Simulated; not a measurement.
# Structure of AgO

AgO, monoclinic, space group P2₁/c (No. 14), with a = 5.781 Å, b = 3.464 Å, c = 5.515 Å and β = 107.1°. This is the relaxed structure, by r²SCAN with rVV10 dispersion.

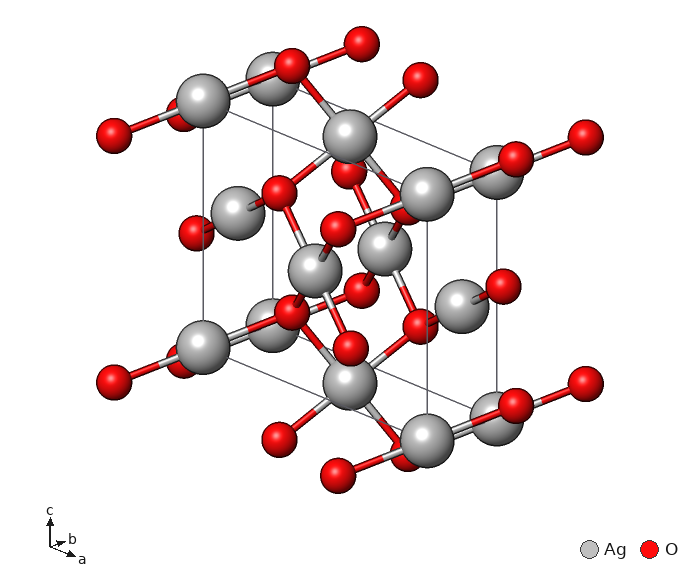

Thin lines mark the conventional cell. Atoms beyond the cell are drawn where they complete the neighbours of those inside.

Of the 4 Ag atoms in the cell, 2 have two O neighbours, 2.12 Å away, in a straight line. The other 2 have four O neighbours, 2.03 Å away, in a flat square. Each O is bound to three Ag. Taken together, the bonds run through the whole crystal in three dimensions.

With 4 formula units in a cell of 105.6 Å³ the density is 7.79 g/cm³.

Measured cost: 77 s on 8 threads of Arm Neoverse V2, shared host (cell relaxation, r2SCAN+rVV10, AgO, 8 atoms, k-mesh 6×8×6, cutoff 500 eV).
